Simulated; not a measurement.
# The substitutional impurity B_Si in SiC (F-43m) at charge 0

Wanted: the geometry of B_Si at charge 0 in SiC (F-43m), and the states that it brings. We take a cell of 54 host atoms with 1 Si taken out and 1 B put in.

Method: plane-wave PAW DFT, r2SCAN; relaxation and single points of a defect supercell.

### Step 1. The starting structure

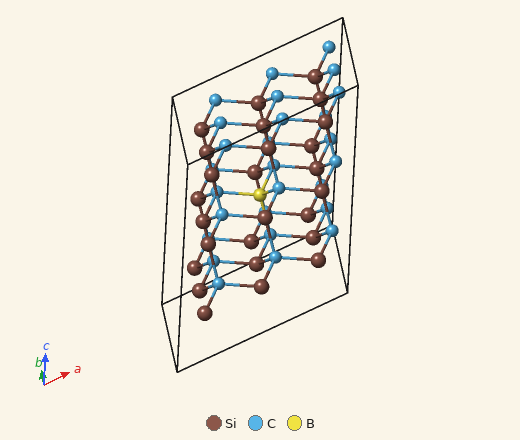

The cell as given, slightly off an axis (silicon brown, carbon blue, boron yellow).

The cell holds 54 atoms: 26 Si, 27 C and 1 B. Cell: a = 9.242 Å, b = 9.242 Å, c = 9.242 Å, α = 60.0°, β = 60.0°, γ = 60.0°. It derives from SiC (space group F-43m). Nearest the centre at fractional (0.333, 0.667, 0.667): B35 at 0.00 Å, C30 at 1.89 Å, C34 at 1.89 Å, C36 at 1.89 Å, C18 at 1.89 Å, Si25 at 3.08 Å, Si23 at 3.08 Å, Si13 at 3.08 Å.

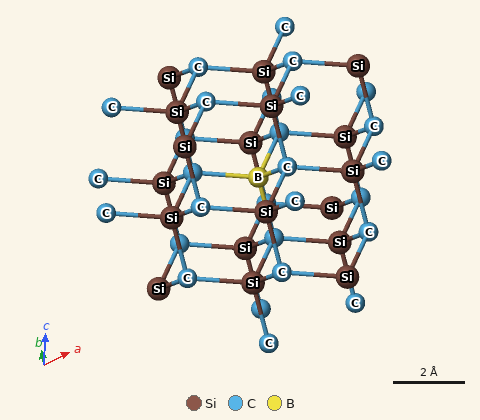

The atoms within 5 Å of the centre.

As a file:

```xyz
54
Lattice="0.0000 6.5349 6.5349 6.5349 0.0000 6.5349 6.5349 6.5349 0.0000" Properties=species:S:1:pos:R:3 pbc="T T T"
Si    0.0000    0.0000    0.0000
C     1.0891    1.0891    1.0891
Si    2.1783    2.1783    0.0000
C     3.2674    3.2674    1.0891
Si    4.3566    4.3566    0.0000
C     5.4457    5.4457    1.0891
Si    2.1783    0.0000    2.1783
C     3.2674    1.0891    3.2674
Si    4.3566    2.1783    2.1783
C     5.4457    3.2674    3.2674
Si    6.5349    4.3566    2.1783
C     7.6240    5.4457    3.2674
Si    4.3566    0.0000    4.3566
C     5.4457    1.0891    5.4457
Si    6.5349    2.1783    4.3566
C     7.6240    3.2674    5.4457
Si    8.7132    4.3566    4.3566
C     9.8023    5.4457    5.4457
Si    0.0000    2.1783    2.1783
C     1.0891    3.2674    3.2674
Si    2.1783    4.3566    2.1783
C     3.2674    5.4457    3.2674
Si    4.3566    6.5349    2.1783
C     5.4457    7.6240    3.2674
Si    2.1783    2.1783    4.3566
C     3.2674    3.2674    5.4457
Si    4.3566    4.3566    4.3566
C     5.4457    5.4457    5.4457
Si    6.5349    6.5349    4.3566
C     7.6240    7.6240    5.4457
Si    4.3566    2.1783    6.5349
C     5.4457    3.2674    7.6240
Si    6.5349    4.3566    6.5349
C     7.6240    5.4457    7.6240
B     8.7132    6.5349    6.5349
C     9.8023    7.6240    7.6240
Si    0.0000    4.3566    4.3566
C     1.0891    5.4457    5.4457
Si    2.1783    6.5349    4.3566
C     3.2674    7.6240    5.4457
Si    4.3566    8.7132    4.3566
C     5.4457    9.8023    5.4457
Si    2.1783    4.3566    6.5349
C     3.2674    5.4457    7.6240
Si    4.3566    6.5349    6.5349
C     5.4457    7.6240    7.6240
Si    6.5349    8.7132    6.5349
C     7.6240    9.8023    7.6240
Si    4.3566    4.3566    8.7132
C     5.4457    5.4457    9.8023
Si    6.5349    6.5349    8.7132
C     7.6240    7.6240    9.8023
Si    8.7132    8.7132    8.7132
C     9.8023    9.8023    9.8023
```

The host's dielectric constants go in as inputs: 7.06 for the electrons alone, 10.43 with the ions, computed on the host (DFPT, PBEsol, on the r2SCAN cell), and a cell off the functional's own equilibrium shifts the ionic part.

The cell's shortest repeat is 9.2 Å.

The total moment is held at 1 μB.

### Step 2. Relaxation, r2SCAN

Each atom starts 0.05 Å or so off its site in a random direction: a symmetric start keeps its symmetry, and would miss off-centre moves and Jahn–Teller distortions. Forces are taken on a 2×2×2 shifted mesh. The electron count is odd, so at least one spin is unpaired; this run locks the moment at 1 μB.

The input, q0_M1.relax/input.yaml:

```yaml
crystal:
  lattice:
    - [0.0, 2.17829624, 2.17829624]
    - [2.17829624, 0.0, 2.17829624]
    - [2.17829624, 2.17829624, 0.0]
  atoms:
    - { symbol: Si, position: [0.0, 0.0, 0.0] }
    - { symbol: C, position: [0.25, 0.25, 0.25] }
  supercell: [3, 3, 3]
  defects: [{ substitution: { at: 34, symbol: B } }]
basis:
  ecutwfc: 500
  xc_grid: 2
hamiltonian:
  xc: r2scan
  pseudopotentials: { kind: paw, paw: { folder: soft_1 } }
kpoints:
  mp_grid: { grid: [2, 2, 2], shift: [0.5, 0.5, 0.5] }
magnetization:
  spin_polarized: true
  initial_magnetization: 1
  spin_locking: { lock_magnetization: hard }
scf:
  occupations: { method: fixed }
  max_iter: 60
output:
  forces: true
  charged_corrections: { epsilon: 7.06, static_epsilon: 10.43 }
relax:
  f_tol: 0.02
  max_steps: 80
  random_displacement: { amplitude: 0.05, seed: 4576 }
checkpoint:
  write: "../q0_M1.relax.run"
  compress: false
  write_wavefunctions: true
  write_every: 100000
```

Command:

```bash
$ dft run input.yaml --threads 4 --pin off --max-ram 7536MiB --backend cpu --events-out ev --progress --plain --runs-dir out
```

Numbers of over 12 decimals in the logs are rounded to 6 here.

The program printed:

```text
[... repeated set-up lines and file paths are left out, and long positions are rounded to six places ...]
Warning: This run holds its total moment fixed (magnetization.spin_locking.lock_magnetization: hard) and mixes its density by anderson or broyden (scf.mixing.algorithm, typed or taken by auto). [...]
Engine: dft, aarch64-unknown-linux-gnu
Pseudopotentials: kind: paw
Pseudopotential: Si, paw, valence charge 4, recommended cutoff 500 eV (meta_gga), soft_1/Si.paw
Pseudopotential: C, paw, valence charge 4, recommended cutoff 500 eV (meta_gga), soft_1/C.paw
Pseudopotential: B, paw, valence charge 3, recommended cutoff 500 eV (meta_gga), soft_1/B.paw
Functional definition: r2SCAN
  parameter k0 = 0.174
  parameter k1 = 0.065
  parameter a1 = 4.9479
  exchange = r2scan_x(k0 = k0, k1 = k1, a1 = a1)
  correlation = r2scan_c
Crystal: 54 atoms, lattice volume = 558.142 Å³
Basis set: ecut = 500 eV, 14163 PW (Γ), exchange–correlation on 144×144×144 points (8 copies of the dense FFT grid, shifted against one another)
Bands: 162, of which v1, the nominal top of the filled ones, is band 108 counted from 1 (107 counted from 0)
Symmetry: 1 space group operations
k-points: 4 of 8 (time reversal used)
Non-local potential: Si, projectors of the file, l = 0: 2, l = 1: 2, l = 2: 1
Non-local potential: C, projectors of the file, l = 0: 2, l = 1: 2, l = 2: 1
Non-local potential: B, projectors of the file, l = 0: 2, l = 1: 2, l = 2: 1
PAW form: soft (Blöchl's): semilocal exchange-correlation on the pseudo side does not see the compensation charge
PAW frozen core: Si, regenerated for the run's functional (the file was generated under x = pbe(κ = 0.804, μ = 0.219515), c = pbe(β = 0.066725))
PAW frozen core: C, regenerated for the run's functional (the file was generated under x = pbe(κ = 0.804, μ = 0.219515), c = pbe(β = 0.066725))
PAW frozen core: B, regenerated for the run's functional (the file was generated under x = pbe(κ = 0.804, μ = 0.219515), c = pbe(β = 0.066725))
PAW one-centre angular grid: Si, 302 points (default); XC on 160 Gauss nodes
PAW one-centre angular grid: C, 302 points (default); XC on 219 of its mesh's 2255 points in the sphere
PAW one-centre angular grid: B, 302 points (default); XC on 223 of its mesh's 2233 points in the sphere
Initial density: superposition of atomic densities (chi_scale 0.1, normalization cell)
Starting moments: Σ|m| = 1 μB on 54 of 54 sites
Initial wavefunctions: pseudopotential atomic-orbital guess
Functional: x = r2scan, c = r2scan; τ floored in thin density (d = 2e-4 eV/Å³)
SCF iter   1: F=—  HF=-23613.766520 eV  |F-HF|=—  |Δ(HF+E_count)|=         —  Δρ=7.17e-2 (↑7.17e-2 ↓7.03e-2)  dr2=1.39e2  dr2_τ=3.65e0  dr2_m=2.45e-2  M=1.000 μB ∫|m|=1.002 μB  β_m=1.20  ethr=3.10e-3  ⟨swp⟩=5.0  Hψ=4534  notcnv=0  defer=408
preconditioner: auto → Resta (q_TF=auto, 2.327 Å⁻¹)  ε∞=3.9  [insulator: Δε(μ)=0.014 eV  Ē_g=13.605 eV  n_scr=112 (ndim 8)  ℏωp=23.0 eV  f_vac=0.000  ε∞_Penn≈3.9]
spin=Collinear: Resta preconditioning applied to the charge; magnetization (m = ρ↑ − ρ↓) channel mixes plain (no charge-response kernel on spin).
SCF iter   2: F=—  HF=-23586.414826 eV  |F-HF|=—  |Δ(HF+E_count)|=    2.74e1  Δρ=4.16e-2 (↑4.16e-2 ↓4.13e-2)  dr2=4.57e1  dr2_τ=1.88e-1  dr2_m=5.27e-4  M=1.000 μB ∫|m|=1.128 μB  β_m=1.20  ethr=3.10e-3  ⟨swp⟩=3.0  Hψ=2268  notcnv=0  defer=414  κ⁻¹=1.0e0(r=1)
SCF iter   3: F=—  HF=-23577.950156 eV  |F-HF|=—  |Δ(HF+E_count)|=    8.46e0  Δρ=1.58e-2 (↑1.58e-2 ↓1.58e-2)  dr2=3.92e0  dr2_τ=1.75e-2  dr2_m=9.85e-4  M=1.000 μB ∫|m|=1.199 μB  β_m=1.20  ethr=3.10e-3  ⟨swp⟩=3.0  Hψ=1836  notcnv=0  defer=414  κ⁻¹=6.1e-2(r=2)
SCF iter   4: F=—  HF=-23578.318328 eV  |F-HF|=—  |Δ(HF+E_count)|=   3.68e-1  Δρ=1.04e-2 (↑1.04e-2 ↓1.04e-2)  dr2=1.39e0  dr2_τ=7.40e-3  dr2_m=6.45e-5  M=1.000 μB ∫|m|=1.170 μB  β_m=1.20  ethr=1.83e-3  ⟨swp⟩=2.9  Hψ=1933  notcnv=0  defer=413  κ⁻¹=3.8e-3(r=3)
SCF iter   5: F=—  HF=-23578.545956 eV  |F-HF|=—  |Δ(HF+E_count)|=   2.28e-1  Δρ=1.36e-3 (↑1.20e-3 ↓1.36e-3)  dr2=3.67e-2  dr2_τ=3.96e-4  dr2_m=4.85e-4  M=1.000 μB ∫|m|=1.131 μB  β_m=1.20  ethr=6.46e-4  ⟨swp⟩=3.0  Hψ=1793  notcnv=0  defer=415  κ⁻¹=8.0e-5(r=4)
SCF iter   6: F=—  HF=-23578.547770 eV  |F-HF|=—  |Δ(HF+E_count)|=   1.81e-3  Δρ=6.67e-4 (↑6.67e-4 ↓6.34e-4)  dr2=8.17e-3  dr2_τ=7.46e-5  dr2_m=9.18e-5  M=1.000 μB ∫|m|=1.146 μB  β_m=1.20  ethr=1.71e-5  ⟨swp⟩=2.0  Hψ=1638  notcnv=0  defer=420  κ⁻¹=4.9e-5(r=5)
SCF iter   7: F=—  HF=-23578.549047 eV  |F-HF|=—  |Δ(HF+E_count)|=   1.28e-3  Δρ=4.05e-4 (↑3.65e-4 ↓4.05e-4)  dr2=2.00e-3  dr2_τ=1.67e-5  dr2_m=4.91e-5  M=1.000 μB ∫|m|=1.150 μB  β_m=1.20  ethr=3.80e-6  ⟨swp⟩=3.0  Hψ=2159  notcnv=0  defer=420  κ⁻¹=9.4e-6(r=6)
SCF iter   8: F=—  HF=-23578.549518 eV  |F-HF|=—  |Δ(HF+E_count)|=   4.72e-4  Δρ=2.25e-4 (↑2.23e-4 ↓2.25e-4)  dr2=6.73e-4  dr2_τ=3.88e-6  dr2_m=2.75e-6  M=1.000 μB ∫|m|=1.146 μB  β_m=1.20  ethr=9.30e-7  ⟨swp⟩=2.0  Hψ=1623  notcnv=0  defer=420  κ⁻¹=3.8e-6(r=7)
SCF iter   9: F=—  HF=-23578.549824 eV  |F-HF|=—  |Δ(HF+E_count)|=   3.06e-4  Δρ=6.47e-5 (↑5.80e-5 ↓6.47e-5)  dr2=5.85e-5  dr2_τ=3.95e-7  dr2_m=1.67e-6  M=1.000 μB ∫|m|=1.146 μB  β_m=1.20  ethr=3.13e-7  ⟨swp⟩=2.4  Hψ=1729  notcnv=0  defer=420  κ⁻¹=3.8e-7(r=8)
SCF iter  10: F=—  HF=-23578.549848 eV  |F-HF|=—  |Δ(HF+E_count)|=   2.40e-5  Δρ=2.33e-5 (↑2.31e-5 ↓2.33e-5)  dr2=9.73e-6  dr2_τ=8.71e-8  dr2_m=2.17e-7  M=1.000 μB ∫|m|=1.146 μB  β_m=1.20  ethr=4.65e-9  ⟨swp⟩=4.0  Hψ=3720  notcnv=0  κ⁻¹=3.5e-7(r=8)
SCF iter  11: F=—  HF=-23578.549848 eV  |F-HF|=—  |Δ(HF+E_count)|=   1.62e-7  Δρ=1.04e-5 (↑9.61e-6 ↓1.04e-5)  dr2=1.56e-6  dr2_τ=1.35e-8  dr2_m=3.94e-8  M=1.000 μB ∫|m|=1.146 μB  β_m=1.20  ethr=4.53e-9  ⟨swp⟩=3.0  Hψ=3033  notcnv=0  κ⁻¹=6.5e-7(r=8)
SCF iter  12: F=-23578.549848 eV  HF=-23578.549848 eV  |F-HF|=2.20e-8  |Δ(HF+E_count)|=   1.09e-8  Δρ=6.29e-6 (↑6.29e-6 ↓6.16e-6)  dr2=5.93e-7  dr2_τ=3.80e-9  dr2_m=2.17e-9  M=1.000 μB ∫|m|=1.146 μB  ethr=7.25e-10  ⟨swp⟩=3.0  Hψ=2735  notcnv=0
SCF 1 converged in 12 iterations: F = -23578.549848 eV  dr2 = 5.93e-7
  greatest PAW one-centre occupation: 0.664 electrons in one spin orbital (limit 2), on the C atom at site 37 (counted from 0), in its partial waves of l = 0
relax step   1: F+E_penalty+E_count = -23578.54984780 eV  Δ(F+E_penalty+E_count) = +0.000e0 eV  max|allowed force component| = 2.085e0 eV/Å  Δτ_max = 0.0000 Å  (12 SCF iters, dr2 threshold 1.00e-5 eV, accepted)
[... the SCF cycles and remarks between the steps are left out from here to the last step ...]
relax step   2: F+E_penalty+E_count = -23580.10613232 eV  Δ(F+E_penalty+E_count) = -1.556e0 eV  max|allowed force component| = 1.234e0 eV/Å  Δτ_max = 0.1142 Å  (8 SCF iters, dr2 threshold 1.00e-4 eV, accepted)
relax step   3: F+E_penalty+E_count = -23580.57116472 eV  Δ(F+E_penalty+E_count) = -4.650e-1 eV  max|allowed force component| = 1.730e-1 eV/Å  Δτ_max = 0.0589 Å  (8 SCF iters, dr2 threshold 9.52e-5 eV, accepted)
relax step   4: F+E_penalty+E_count = -23580.57091043 eV  Δ(F+E_penalty+E_count) = +2.543e-4 eV  max|allowed force component| = 1.882e-1 eV/Å  Δτ_max = 0.0213 Å  (8 SCF iters, dr2 threshold 1.87e-6 eV, rejected (line search))
relax step   5: F+E_penalty+E_count = -23580.57646088 eV  Δ(F+E_penalty+E_count) = -5.296e-3 eV  max|allowed force component| = 5.204e-2 eV/Å  Δτ_max = 0.0105 Å  (10 SCF iters, accepted)
relax step   6: F+E_penalty+E_count = -23580.57702831 eV  Δ(F+E_penalty+E_count) = -5.674e-4 eV  max|allowed force component| = 4.830e-3 eV/Å  Δτ_max = 0.0057 Å  (8 SCF iters, accepted)
relax step   7: F+E_penalty+E_count = -23580.57703990 eV  Δ(F+E_penalty+E_count) = -1.159e-5 eV  max|allowed force component| = 2.119e-3 eV/Å  Δτ_max = 0.0005 Å  (6 SCF iters, accepted)
relax step   8: F+E_penalty+E_count = -23580.57704180 eV  Δ(F+E_penalty+E_count) = -1.895e-6 eV  max|allowed force component| = 1.308e-3 eV/Å  Δτ_max = 0.0002 Å  (5 SCF iters, accepted)
relax step   9: F+E_penalty+E_count = -23580.57704287 eV  Δ(F+E_penalty+E_count) = -1.069e-6 eV  max|allowed force component| = 1.103e-3 eV/Å  Δτ_max = 0.0002 Å  (5 SCF iters, accepted)
SCF iter   1: F=—  HF=-23580.577043 eV  |F-HF|=—  |Δ(HF+E_count)|=         —  Δρ=2.33e-5 (↑9.47e-6 ↓2.33e-5)  dr2=4.24e-6  dr2_τ=4.51e-7  dr2_m=4.46e-7  M=1.000 μB ∫|m|=1.156 μB  β_m=1.20  ethr=1.86e-8  ⟨swp⟩=4.0  Hψ=2446  notcnv=0  defer=386
SCF iter   2: F=—  HF=-23580.577045 eV  |F-HF|=—  |Δ(HF+E_count)|=   1.09e-6  Δρ=1.60e-5 (↑1.06e-5 ↓1.60e-5)  dr2=2.95e-6  dr2_τ=5.29e-9  dr2_m=5.54e-8  M=1.000 μB ∫|m|=1.156 μB  β_m=1.20  ethr=1.97e-9  ⟨swp⟩=2.0  Hψ=2066  notcnv=0  defer=386  κ⁻¹=1.0e0(r=1)
SCF iter   3: F=—  HF=-23580.577044 eV  |F-HF|=—  |Δ(HF+E_count)|=   4.04e-7  Δρ=8.34e-6 (↑8.34e-6 ↓7.05e-6)  dr2=8.85e-7  dr2_τ=2.18e-9  dr2_m=2.70e-9  M=1.000 μB ∫|m|=1.156 μB  β_m=1.20  ethr=1.37e-9  ⟨swp⟩=2.0  Hψ=1625  notcnv=0  defer=386  κ⁻¹=2.9e-1(r=2)
SCF iter   4: F=—  HF=-23580.577044 eV  |F-HF|=—  |Δ(HF+E_count)|=   1.20e-7  Δρ=2.61e-6 (↑2.61e-6 ↓1.77e-6)  dr2=4.85e-8  dr2_τ=5.07e-10  dr2_m=1.02e-8  M=1.000 μB ∫|m|=1.156 μB  β_m=1.20  ethr=4.65e-11  ⟨swp⟩=3.0  Hψ=4592  notcnv=0  κ⁻¹=2.1e-2(r=3)
SCF iter   5: F=-23580.577044 eV  HF=-23580.577044 eV  |F-HF|=5.17e-10  |Δ(HF+E_count)|=   3.42e-8  Δρ=8.35e-7 (↑7.52e-7 ↓8.35e-7)  dr2=9.78e-9  dr2_τ=5.89e-11  dr2_m=1.06e-10  M=1.000 μB ∫|m|=1.156 μB  ethr=2.26e-11  ⟨swp⟩=4.0  Hψ=3583  notcnv=0
SCF 10 converged in 5 iterations: F = -23580.577044 eV  dr2 = 9.78e-9
relax step  10: F+E_penalty+E_count = -23580.57704410 eV  Δ(F+E_penalty+E_count) = -1.237e-6 eV  max|allowed force component| = 9.309e-4 eV/Å  Δτ_max = 0.0005 Å  (5 SCF iters, accepted)
NSCF: frozen V_eff on 4 k-points
the band table was solved once a step of the walk had ended and its energy, with any forces and stress, was formed, with the checks that follow a solve (7623 applications of the Hamiltonian). They found nothing against the state; [...]
iter 1 solved again at ethr=4.54e-12 eV; its pass at ethr=3.10e-3 eV (dr2=9.76e-9 eV) is discarded
SCF iter   1: F=—  HF=-23580.577044 eV  |F-HF|=—  |Δ(HF+E_count)|=         —  Δρ=8.35e-7 (↑7.51e-7 ↓8.35e-7)  dr2=9.77e-9  dr2_τ=5.89e-11  dr2_m=1.06e-10  M=1.000 μB ∫|m|=1.156 μB  β_m=1.20  ethr=4.54e-12  ⟨swp⟩=1.0  Hψ=3624  notcnv=0
SCF iter   2: F=-23580.577044 eV  HF=-23580.577044 eV  |F-HF|=7.86e-10  |Δ(HF+E_count)|=  8.73e-10  Δρ=6.13e-7 (↑5.63e-7 ↓6.13e-7)  dr2=4.57e-9  dr2_τ=1.99e-11  dr2_m=1.72e-11  M=1.000 μB ∫|m|=1.156 μB  ethr=4.54e-12  ⟨swp⟩=2.4  Hψ=2185  notcnv=0
SCF 11 converged in 2 iterations: F = -23580.577044 eV  dr2 = 4.57e-9
NSCF: frozen V_eff on 4 k-points
the band table was solved once a step of the walk had ended and its energy, with any forces and stress, was formed, with the checks that follow a solve (4807 applications of the Hamiltonian). They found nothing against the state; [...]
SCF converged after 2 iterations
Stability not checked: this state was not tested for a lower state beside it, because the mixer in use, unlike msr1, does not test its closes by its own steps (another_mixer; see scf.mixing.algorithm and scf.lower_state_search)
Magnetization: 1.0000 μB (108.0000 up, 107.0000 down)
Absolute magnetization: 1.1592 μB (∫|ρ↑−ρ↓|, with the PAW one-centre terms)
Spin contamination: 0.0011 ħ² per cell (⟨S²⟩ above its minimum at these occupations)
Per-site moments (μB) at R_I (Å): [(0.000565856, 0.777532), (0.013972, 0.777532), (0.00044878, 0.776625), [... 51 left out ...]
Free energy (F): -23580.577044 eV
Harris-Foulkes:  -23580.577044 eV  (|F-HF|=7.86e-10)
Internal energy: -23580.577044 eV  (E = F + TS)
E sigma→0 (E₀):  -23580.577044 eV
Fermi energy:    9.262566 (↑ 9.191700, ↓ 9.262566) eV
--- Per-component energies (eV) ---
  E_band       = 653.670748
  E_kinetic    = 3591.782051
  E_local      = -2572.283446  (includes V_loc(G=0)·N_el)
  E_nonlocal   = 1173.371544
  E_hartree    = 862.060710
  E_xc         = -2708.716810
  E_vxc        = -3158.576891  (∫ρ·V_xc dr)
  E_paw        = -16297.330685  (= ΣΔE_a)
  E_vpaw       = -252.205105  (= ΣTr[D̂ρ^β])
  E_aug_tail   = 0.000383  (compensation charges beyond the density's cutoff)
  E_vtau       = 147.460787  (kinetic-family band-sum trace: ∫τ·v_τ [+ j·A + Jᵃ·Aᵃ] dr)
  E_ewald      = -7626.786194
  E_core_change = -2.674598  (= ΣΔE_core)
  E_smearing   = -0.000000  (= −TS)
  E_closure    = 0.000000  (closes the sum)
  Σ components = -23580.577044   (vs F -23580.577044, Δ=0.00e0)
--- Forces (eV/Å), atoms counted from 1 ---
  atom   1  Si     0.00034128     0.00020371     0.00006526
  atom   2  C     -0.00026857     0.00009466    -0.00030762
  [... 2 atoms left out ...]
  atom   5  Si     0.00003109     0.00006491    -0.00007476
  [... 7 atoms left out ...]
  atom  13  Si     0.00015145    -0.00017850     0.00070196
  [... 4 atoms left out ...]
  atom  18  C      0.00045880    -0.00012293    -0.00091018
  [... 4 atoms left out ...]
  atom  23  Si    -0.00011828     0.00021340    -0.00009013
  [... 6 atoms left out ...]
  atom  30  C      0.00077114    -0.00057897    -0.00029315
  atom  31  Si     0.00014841    -0.00056890     0.00030794
  [... 2 atoms left out ...]
  atom  34  C      0.00007134    -0.00052597    -0.00031487
  atom  35  B     -0.00062602     0.00051479     0.00034471
  atom  36  C      0.00027533     0.00061708     0.00002039
  [... 16 atoms left out ...]
  atom  53  Si     0.00052234    -0.00076620    -0.00003801
  [... 1 atom left out ...]
  max |Σ_I F_I| component: 1.94e-3 eV/Å
--- Band table (eV; the first three rows and the last of 8) ---
  k-point 0 ↑: bands = ["-6.8124", "-5.7215", "-5.0468", "-5.0463", [... 154 left out ...] "17.6887", "17.7416", "18.1176", "18.1187"]
  k-point 1 ↑: bands = ["-6.4470", "-6.0753", "-5.7150", "-5.3766", [... 154 left out ...] "17.7739", "17.8569", "17.8702", "17.9524"]
  [... further k-points left out ...]
--- Relaxed structure (10 steps of the walk, 9 accepted, 0 SCFs on fresh bases) ---
  F+E_penalty+E_count = -23580.57704410 eV   max|allowed force component| = 9.309e-4 eV/Å
  atoms:
    - { symbol: Si, position: [0.000571, -0.000309, 1.7050740286643897e-5] }
    - { symbol: C, position: [0.083736, 0.083002, 0.083338] }
    [... 2 atoms left out ...]
    - { symbol: Si, position: [0.004071, -0.003849, 0.666916] }
    [... 7 atoms left out ...]
    - { symbol: Si, position: [0.003949, 0.666903, -0.003771] }
    [... 4 atoms left out ...]
    - { symbol: C, position: [0.098450, 0.744400, 0.745193] }
    [... 4 atoms left out ...]
    - { symbol: Si, position: [0.334085, -0.003792, 0.666957] }
    [... 6 atoms left out ...]
    - { symbol: C, position: [0.412555, 0.429522, 0.745396] }
    - { symbol: Si, position: [0.333930, 0.666931, -0.003792] }
    [... 2 atoms left out ...]
    - { symbol: C, position: [0.412356, 0.744401, 0.431272] }
    - { symbol: B, position: [0.333921, 0.669650, 0.666857] }
    - { symbol: C, position: [0.411768, 0.744206, 0.744622] }
    [... 16 atoms left out ...]
    - { symbol: Si, position: [0.663344, 0.666924, 0.666795] }
    [... 1 atom left out ...]
```

Wall time 8.6 min (4 threads of Arm Neoverse V1, shared host); peak memory 3.2 GiB.

(Continued in part 2 of 2.)

[Logs are printed without paths, hosts, clocks, repeated set-up lines and the standing remarks that a program may print on its own settings, such as how far it seeks lower states.]

[Hosts, paths, dates, database ids (printed as entryN), source tags and the programs' standing remarks are cut or masked in the printed files.]

[A defect's name tells the site on which it was built; relaxed atoms can leave that site.]

[For some hosts the program warned that the k-mesh of the response run may be too coarse for force constants and the static dielectric constant; such warnings are not shown here.]
